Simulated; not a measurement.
## Single-point calculation, with input and output: Rh

Rh (slab, 12 atoms in the cell), computed with DFT PBE+D3(BJ), scalar-relativistic, plane waves, PAW, no spin polarisation.

The structure derives from an entry of the Crystallography Open Database. It belongs to a series of runs on one base structure; here: the slab at its places in the relaxed adsorbed structure.

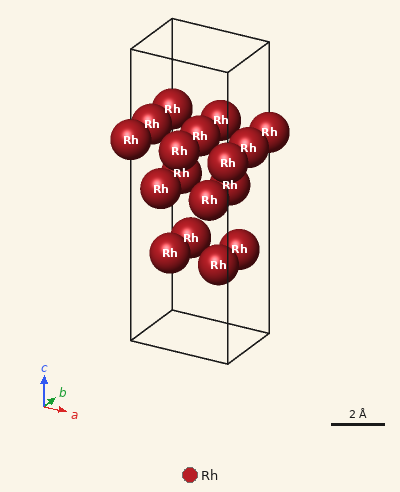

The structure as given in the input (spheres-only view of the cell of the calculation, with the vacuum cut short, seen slightly off an axis). An atom can appear more than once, as a periodic image.

## Input file
```yaml
crystal:
  lattice:
    - [5.3647950069, 0.0, 0.0]
    - [-2.6823975034, 4.646048762, 0.0]
    - [0.0, 0.0, 24.6363367805]
  atoms:
    - { symbol: Rh, position: [0.3333333333, 0.1666666667, 0.3247236012] }
    - { symbol: Rh, position: [0.3333333333, 0.6666666667, 0.3247236012] }
    - { symbol: Rh, position: [0.8333333333, 0.1666666667, 0.3247236012] }
    - { symbol: Rh, position: [0.8333333333, 0.6666666667, 0.3247236012] }
    - { symbol: Rh, position: [0.6666709118, 0.3335562105, 0.4121084453] }
    - { symbol: Rh, position: [0.6666276173, 0.8335170056, 0.4120472906] }
    - { symbol: Rh, position: [0.1667771501, 0.3337024449, 0.4120479608] }
    - { symbol: Rh, position: [0.1666953831, 0.8334515908, 0.4119739559] }
    - { symbol: Rh, position: [0.0001563767, 0.5006700197, 0.4993097625] }
    - { symbol: Rh, position: [0.0003938403, 0.000531077, 0.4992524115] }
    - { symbol: Rh, position: [0.4998689947, 0.5002326889, 0.4993990179] }
    - { symbol: Rh, position: [0.4996750855, 0.0003345679, 0.4995767577] }
basis:
  ecutwfc: 420
kpoints:
  mp_grid: { grid: [4, 4, 1] }
hamiltonian:
  xc: pbe
  dispersion: d3bj
scf:
  occupations: { method: gaussian, width: 0.1 }
output:
  forces: true
  eigenvalues: true
  write_density: true
  volumetric_format: npy
efield:
  axis: 3
  dipole_correction: true
  ramp_width: 0.04
```

Hardware: 4 threads of Intel Xeon (Granite Rapids), 32 GiB of memory available, shared host.

Launched with:
```bash
dft run input.yaml --threads 4 --pin off --max-ram 10240MiB --backend cpu --events-out ev --progress --plain --runs-dir out
```

## What the program printed
```
Engine: dft, x86_64-unknown-linux-gnu
Pseudopotentials: kind: paw
Pseudopotential: Rh, paw, valence charge 17, recommended cutoff 420 eV (normal), Rh.paw
Functional definition: PBE
  parameter kappa = 0.804
  parameter beta = 0.06672455060314922
  exchange = pbe_x(kappa = kappa, mu = beta*pi^2/3)
  correlation = pbe_c(beta = beta)
Crystal: 12 atoms, lattice volume = 614.063 Å³
Basis set: ecut = 420 eV, 11945 PW (Γ), exchange–correlation on 72×72×360 points (8 copies of the dense FFT grid, shifted against one another)
Bands: 123, of which v1, the nominal top of the filled ones, is band 102 counted from 1 (101 counted from 0)
Symmetry: 1 space group operations
Space group: P1 (ITA 1), of the structure as read, at distance tolerance 8.5e-5 Å
k-points: 10 of 16 (time reversal used)
Non-local potential: Rh, projectors of the file, l = 0: 3, l = 1: 2, l = 2: 2, l = 3: 1
PAW form: soft (Blöchl's): semilocal exchange-correlation on the pseudo side does not see the compensation charge
PAW one-centre angular grid: Rh, 590 points (default); XC on 64 Gauss nodes
Initial density: superposition of atomic densities (neutral atoms: chi_scale 0, normalization atom), corrected by the library's trained network
Initial wavefunctions: pseudopotential atomic-orbital guess
Functional: x = pbe(κ = 0.804, μ = 0.2195149727645171), c = pbe(β = 0.06672455060314922)
SCF iter   1: F=—  HF=-76833.474989 eV  |F-HF|=—  |Δ(HF+E_count)|=         —  Δρ=4.10e-3  dr2=4.65e-2  ethr=1.77e-3  p=-0.000 e·Å  D=-1.15e-5 V/Å  ΔV_dip=0.00 eV  dr2_dipole=4.49e-6  V_vac-E_F(+/−)=4.87/4.87 eV  ⟨swp⟩=8.7  Hψ=5353  notcnv=0  defer=15
efield: sawtooth ramp at fractional position 0.8922 (placed from the atoms, in the widest stretch of the axis that holds none; the zero of the levels goes with the place), width 0.0400; the density the first Hamiltonian is built on has a dipole p = -0.000 e·Å; the dipole correction subtracts the counter field D = -1.15e-5 V/Å, which shifts the + side's vacuum level by +0.00 eV against the − side's; the planar-averaged density in the ramp window peaks in size at 5.5e-6 e/Å³
preconditioner: auto → LDOS  [metal: Δε(μ)=0.053 eV  Ē_g=5.295 eV  σ=0.100 eV  W_gap=0.29  n_scr=106 (ndim 8)  ℏωp=15.6 eV  f_vac=0.671  D(μ)=27.00/eV (n_scr^D=256)  β→1.0]
SCF iter   2: F=—  HF=-76833.487757 eV  |F-HF|=—  |Δ(HF+E_count)|=   1.28e-2  Δρ=2.01e-3  dr2=2.54e-2  ethr=2.28e-5  p=0.000 e·Å  D=1.38e-5 V/Å  ΔV_dip=-0.00 eV  dr2_dipole=4.26e-6  V_vac-E_F(+/−)=5.10/5.10 eV  ⟨swp⟩=3.5  Hψ=3170  notcnv=0  defer=51
SCF iter   3: F=—  HF=-76833.483821 eV  |F-HF|=—  |Δ(HF+E_count)|=   3.94e-3  Δρ=7.65e-4  dr2=1.36e-2  ethr=1.24e-5  p=-0.000 e·Å  D=-2.73e-6 V/Å  ΔV_dip=0.00 eV  dr2_dipole=3.22e-7  V_vac-E_F(+/−)=5.08/5.08 eV  ⟨swp⟩=2.0  Hψ=2049  notcnv=0  defer=51
SCF iter   4: F=—  HF=-76833.482849 eV  |F-HF|=—  |Δ(HF+E_count)|=   9.72e-4  Δρ=4.50e-4  dr2=3.37e-3  ethr=6.69e-6  p=-0.000 e·Å  D=-2.21e-6 V/Å  ΔV_dip=0.00 eV  dr2_dipole=4.36e-8  V_vac-E_F(+/−)=5.09/5.09 eV  ⟨swp⟩=1.9  Hψ=1356  notcnv=0  defer=51
SCF iter   5: F=—  HF=-76833.482791 eV  |F-HF|=—  |Δ(HF+E_count)|=   5.80e-5  Δρ=1.83e-4  dr2=8.63e-4  ethr=1.65e-6  p=0.000 e·Å  D=3.93e-6 V/Å  ΔV_dip=-0.00 eV  dr2_dipole=4.76e-7  V_vac-E_F(+/−)=5.11/5.11 eV  ⟨swp⟩=1.9  Hψ=1512  notcnv=0  defer=51
SCF iter   6: F=—  HF=-76833.482778 eV  |F-HF|=—  |Δ(HF+E_count)|=   1.30e-5  Δρ=5.03e-5  dr2=2.89e-5  ethr=4.23e-7  p=-0.000 e·Å  D=-5.99e-6 V/Å  ΔV_dip=0.00 eV  dr2_dipole=1.84e-8  V_vac-E_F(+/−)=5.11/5.11 eV  ⟨swp⟩=2.0  Hψ=1596  notcnv=0  defer=51
SCF iter   7: F=—  HF=-76833.483371 eV  |F-HF|=—  |Δ(HF+E_count)|=   5.93e-4  Δρ=2.13e-5  dr2=3.59e-6  ethr=1.42e-8  p=0.000 e·Å  D=2.29e-6 V/Å  ΔV_dip=-0.00 eV  dr2_dipole=9.63e-8  V_vac-E_F(+/−)=5.11/5.11 eV  ⟨swp⟩=2.1  Hψ=1922  notcnv=0  defer=51
SCF iter   8: F=—  HF=-76833.483374 eV  |F-HF|=—  |Δ(HF+E_count)|=   3.18e-6  Δρ=5.97e-6  dr2=2.82e-7  ethr=1.76e-9  p=-0.000 e·Å  D=-3.28e-6 V/Å  ΔV_dip=0.00 eV  dr2_dipole=3.38e-9  V_vac-E_F(+/−)=5.11/5.11 eV  ⟨swp⟩=2.4  Hψ=1827  notcnv=0  defer=51
SCF iter   9: F=-76833.483374 eV  HF=-76833.483374 eV  |F-HF|=9.17e-8  |Δ(HF+E_count)|=   2.78e-7  Δρ=2.29e-6  dr2=3.74e-8  ethr=4.90e-11  p=-0.000 e·Å  D=-2.21e-6 V/Å  ΔV_dip=0.00 eV  dr2_dipole=4.74e-10  V_vac-E_F(+/−)=5.11/5.11 eV  ⟨swp⟩=16.1  Hψ=6007  notcnv=0
SCF 1 converged in 9 iterations: F = -76833.483374 eV  dr2 = 3.74e-8
  greatest PAW one-centre occupation: 1.000 electrons in one spin orbital (limit 2), on the Rh atom at site 6 (counted from 0), in its partial waves of l = 0
SCF converged after 9 iterations
Free energy (F): -76833.483374 eV
Harris-Foulkes:  -76833.483374 eV  (|F-HF|=9.17e-8)
Internal energy: -76833.349462 eV  (E = F + TS)
E sigma→0 (E₀):  -76833.416418 eV
Entropy (-TS):   -0.133912 eV (-11.159 meV/atom)
Fermi energy:    2.314519 eV
Dipole field:    D = 0.000015 V/Å  (p = 0.000049 e·Å, saw-weighted, corrected)
Work function:   Φ+ = 5.1098 eV   Φ− = 5.1102 eV
Levels:          The Fermi level and band energies are counted from a zero that moves with the ramp; work functions are not
--- Per-component energies (eV) ---
  E_band       = -5073.805350
  E_kinetic    = 6871.961333
  E_local      = -365465.625820  (includes V_loc(G=0)·N_el)
  E_nonlocal   = 4266.975036
  E_hartree    = 177921.411518
  E_xc         = -2653.746219
  E_vxc        = -3330.103381  (∫ρ·V_xc dr)
  E_paw        = -43047.205445  (= ΣΔE_a)
  E_vpaw       = -3259.869097  (= ΣTr[D̂ρ^β])
  E_aug_tail   = 0.010163  (compensation charges beyond the density's cutoff)
  E_efield     = 0.000000  (sawtooth field / dipole correction)
  E_vefield    = 0.000007  (∫n·V_field dr)
  E_ewald      = 145278.067083
  E_disp       = -5.197112  (pairwise vdW)
  E_smearing   = -0.133912  (= −TS)
  E_closure    = -0.000000  (closes the sum)
  Σ components = -76833.483374   (vs F -76833.483374, Δ=0.00e0)
--- Forces (eV/Å), atoms counted from 1 ---
  atom   1  Rh     0.00272396     0.00477764    -0.00266060
  atom   2  Rh     0.00184038     0.00315060    -0.00752530
  atom   3  Rh    -0.00461891     0.00221940     0.00358050
  atom   4  Rh    -0.00356648    -0.00171884    -0.00317139
  atom   5  Rh    -0.00095825    -0.00897727    -0.00242730
  atom   6  Rh    -0.00291631     0.00615141     0.01139473
  atom   7  Rh     0.00053153    -0.00884060    -0.00859534
  atom   8  Rh     0.00196986     0.01139400     0.01308337
  atom   9  Rh     0.00068524    -0.01444623     0.01620607
  atom  10  Rh    -0.02131094    -0.00620607     0.02376585
  atom  11  Rh     0.00302640     0.01235054     0.00098255
  atom  12  Rh     0.02259289     0.00014545    -0.04459190
  max |Σ_I F_I| component: 4.13e-5 eV/Å
--- Band table (eV; the first three rows and the last of 10) ---
  k-point 0: bands = ["-76.6369", "-76.5565", "-76.5543", "-76.5524", "-76.2087", "-76.2032", "-76.1327", "-76.1315", "-76.1313", "-76.1306", "-76.1300", "-76.1262", "-44.7844", "-44.7830", "-44.7812", "-44.7105", "-44.6380", "-44.6356", "-44.6336", "-44.4055", "-44.4046", "-44.4041", "-44.3263", "-44.3258", "-44.3251", "-44.2863", "-44.2854", "-44.2848", "-44.1791", "-44.1783", "-43.9958", "-43.9723", "-43.9716", "-43.9712", "-43.9577", "-43.9572", "-43.9568", "-43.9177", "-43.9163", "-43.9137", "-43.8701", "-43.8689", "-43.8678", "-43.8653", "-43.8338", "-43.8335", "-43.8282", "-43.8280", "-4.9566", "-3.6805", "-3.6801", "-3.6789", "-3.6271", "-3.4502", "-3.3642", "-3.3624", "-3.3594", "-3.1373", "-3.1350", "-3.1331", "-2.7433", "-2.7426", "-2.7420", "-1.5436", "-1.5425", "-1.5417", "-0.9734", "-0.9710", "-0.9699", "-0.7510", "-0.7508", "-0.7450", "-0.4518", "-0.4514", "-0.4089", "-0.4066", "-0.4047", "-0.3044", "-0.1534", "-0.1533", "0.4873", "0.4894", "0.4922", "1.2513", "1.2528", "1.2535", "1.3277", "1.3319", "1.4813", "1.4822", "1.4835", "1.9247", "1.9251", "1.9749", "2.5644", "2.5650", "2.5659", "2.5813", "2.5822", "2.5839", "2.7187", "2.7217", "2.9345", "2.9351", "2.9357", "3.2633", "3.2641", "3.2646", "3.3372", "3.3374", "3.3379", "3.3842", "4.3100", "4.3115", "4.3132", "6.2670", "6.2677", "6.2683", "6.3845", "6.3881", "6.3911", "7.1829", "7.3789"]
  k-point 1: bands = ["-76.6249", "-76.5668", "-76.5545", "-76.5539", "-76.1974", "-76.1926", "-76.1425", "-76.1412", "-76.1315", "-76.1314", "-76.1300", "-76.1279", "-44.7371", "-44.7364", "-44.6999", "-44.6899", "-44.6269", "-44.6188", "-44.6179", "-44.3903", "-44.3901", "-44.3489", "-44.3486", "-44.3228", "-44.3041", "-44.2789", "-44.2631", "-44.2628", "-44.2458", "-44.2002", "-44.0132", "-44.0129", "-44.0070", "-44.0066", "-43.9715", "-43.9515", "-43.9384", "-43.9238", "-43.9139", "-43.9126", "-43.9050", "-43.9038", "-43.8751", "-43.8723", "-43.8708", "-43.8621", "-43.8539", "-43.8471", "-4.4315", "-3.4543", "-3.2740", "-3.2732", "-3.1974", "-3.1451", "-3.0393", "-3.0376", "-2.9447", "-2.9423", "-2.8468", "-2.8459", "-2.4931", "-2.2636", "-2.2630", "-1.5525", "-1.5514", "-1.3607", "-1.2210", "-1.0116", "-0.8190", "-0.7806", "-0.7795", "-0.7769", "-0.6695", "-0.6682", "-0.3730", "-0.2859", "-0.2466", "-0.1889", "-0.1483", "0.0725", "0.1371", "0.1382", "0.2511", "0.7505", "0.8183", "0.8190", "1.0170", "1.1732", "1.1739", "1.1873", "1.1882", "1.2466", "1.5200", "1.5209", "1.7327", "1.8577", "1.9388", "2.1387", "2.1395", "2.2469", "2.2781", "2.2796", "2.5262", "2.5464", "2.6112", "2.6117", "2.6988", "2.7424", "2.9240", "3.0191", "3.0200", "3.3718", "3.6412", "5.1604", "5.2738", "5.2743", "6.1620", "6.1628", "6.5266", "7.6157", "7.8752", "7.8852", "7.8873"]
  k-point 2: bands = ["-76.5962", "-76.5954", "-76.5546", "-76.5540", "-76.1707", "-76.1694", "-76.1674", "-76.1660", "-76.1315", "-76.1314", "-76.1300", "-76.1283", "-44.6717", "-44.6707", "-44.6465", "-44.6454", "-44.6023", "-44.6014", "-44.4957", "-44.4942", "-44.4547", "-44.4546", "-44.2976", "-44.2970", "-44.2529", "-44.2519", "-44.2205", "-44.2201", "-44.1226", "-44.1216", "-44.1004", "-44.0999", "-44.0789", "-44.0782", "-44.0651", "-44.0644", "-43.9315", "-43.9300", "-43.9036", "-43.9025", "-43.8934", "-43.8922", "-43.8873", "-43.8869", "-43.8847", "-43.8839", "-43.8740", "-43.8720", "-3.4236", "-3.4229", "-2.8215", "-2.8197", "-2.7763", "-2.7760", "-2.5282", "-2.5269", "-2.3564", "-2.3523", "-2.2450", "-2.2437", "-1.9270", "-1.9264", "-1.8592", "-1.8571", "-1.4424", "-1.4411", "-1.3231", "-1.3212", "-1.1781", "-1.1777", "-0.7225", "-0.7187", "-0.3746", "-0.3724", "-0.3236", "-0.3234", "-0.1803", "-0.1767", "-0.0595", "-0.0566", "0.0458", "0.0464", "0.0835", "0.0860", "0.1415", "0.1427", "0.1784", "0.1804", "0.6582", "0.6642", "0.9409", "0.9428", "1.0040", "1.0042", "1.2650", "1.2660", "1.3238", "1.3258", "1.4699", "1.4713", "1.8900", "1.8910", "1.9538", "1.9566", "2.2625", "2.2644", "2.5883", "2.5887", "2.7877", "2.7887", "3.0443", "3.0452", "4.9089", "4.9097", "5.6300", "5.6304", "6.4733", "6.4740", "7.2935", "7.2956", "8.4977", "8.4994", "8.8776"]
  k-point 9: bands = ["-76.5961", "-76.5956", "-76.5545", "-76.5541", "-76.1708", "-76.1694", "-76.1675", "-76.1658", "-76.1318", "-76.1309", "-76.1304", "-76.1280", "-44.6725", "-44.6713", "-44.6464", "-44.6458", "-44.6022", "-44.6017", "-44.4944", "-44.4940", "-44.4541", "-44.4535", "-44.2981", "-44.2970", "-44.2536", "-44.2525", "-44.2207", "-44.2198", "-44.1229", "-44.1210", "-44.1008", "-44.0993", "-44.0790", "-44.0777", "-44.0655", "-44.0639", "-43.9317", "-43.9301", "-43.9039", "-43.9025", "-43.8937", "-43.8923", "-43.8877", "-43.8863", "-43.8854", "-43.8837", "-43.8740", "-43.8719", "-3.4236", "-3.4234", "-2.8230", "-2.8203", "-2.7766", "-2.7753", "-2.5289", "-2.5281", "-2.3550", "-2.3543", "-2.2456", "-2.2436", "-1.9275", "-1.9258", "-1.8601", "-1.8561", "-1.4431", "-1.4396", "-1.3225", "-1.3182", "-1.1781", "-1.1778", "-0.7208", "-0.7177", "-0.3732", "-0.3713", "-0.3263", "-0.3233", "-0.1796", "-0.1746", "-0.0614", "-0.0585", "0.0452", "0.0471", "0.0828", "0.0868", "0.1410", "0.1420", "0.1790", "0.1814", "0.6613", "0.6626", "0.9393", "0.9431", "1.0047", "1.0054", "1.2642", "1.2664", "1.3213", "1.3283", "1.4680", "1.4734", "1.8894", "1.8906", "1.9533", "1.9548", "2.2626", "2.2658", "2.5889", "2.5895", "2.7883", "2.7905", "3.0425", "3.0440", "4.9076", "4.9099", "5.6299", "5.6306", "6.4724", "6.4741", "7.2903", "7.2953", "8.4968", "8.5002", "8.8774"]
```

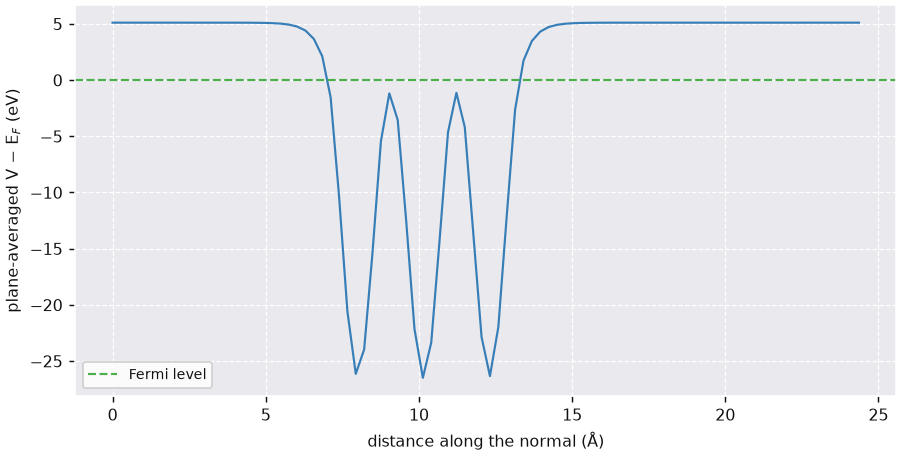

Plane average of the electrostatic potential energy of an electron across the cell, from the Fermi level. The vacuum level lies 5.11 eV above the Fermi level.

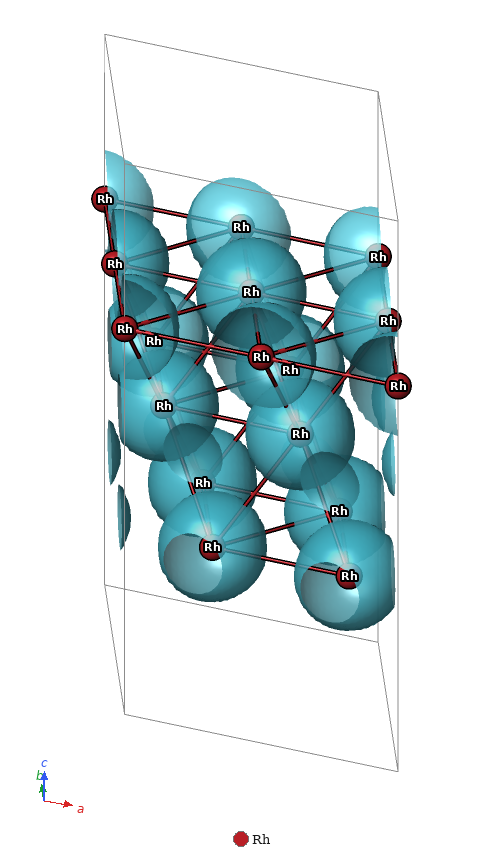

Isosurface of the valence pseudo-density at 0.8 e/Å³ (cyan), seen at an oblique angle. Sticks mark near contacts. At this value the density breaks into separate islands; it holds about 80 % of the electrons treated as valence (semicore included). It is pinched off along the Rh–Rh (2.65 Å) contacts. On the grid the lowest density along these lines, outside the cores, is 0.4 e/Å³ (Rh–Rh, 2.65 Å). In a PAW calculation such maps are meaningful between the atoms, not at the nuclei.

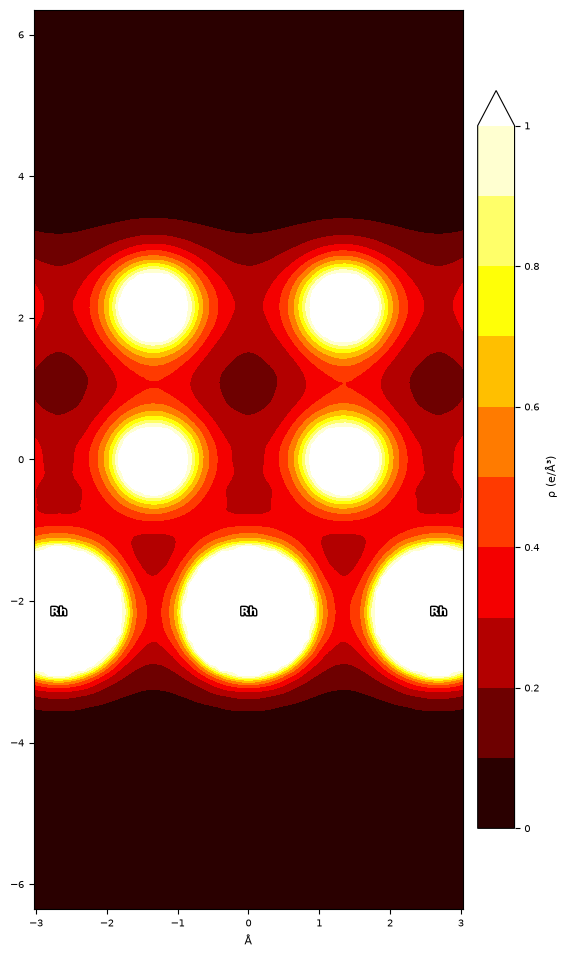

Valence pseudo-density on the (100) plane of the calculation cell, a cut from vacuum to vacuum. Atoms in the plane: Rh. The density dies away to nearly zero in the vacuum.

## Key numbers

- outcome: converged
- electrons treated: 204
- free energy: −76833.4834 eV
- work function, top face: 5.11 eV
- work function, bottom face: 5.11 eV
- Fermi energy: 2.315 eV
- gap on the k-point mesh: none (metallic)
- work function (upper face): 5.11 eV
- largest force (length of the vector): 0.050 eV/Å
- wall time: 8.2 s (CPU time 31 s)
- peak memory: 1.8 GiB
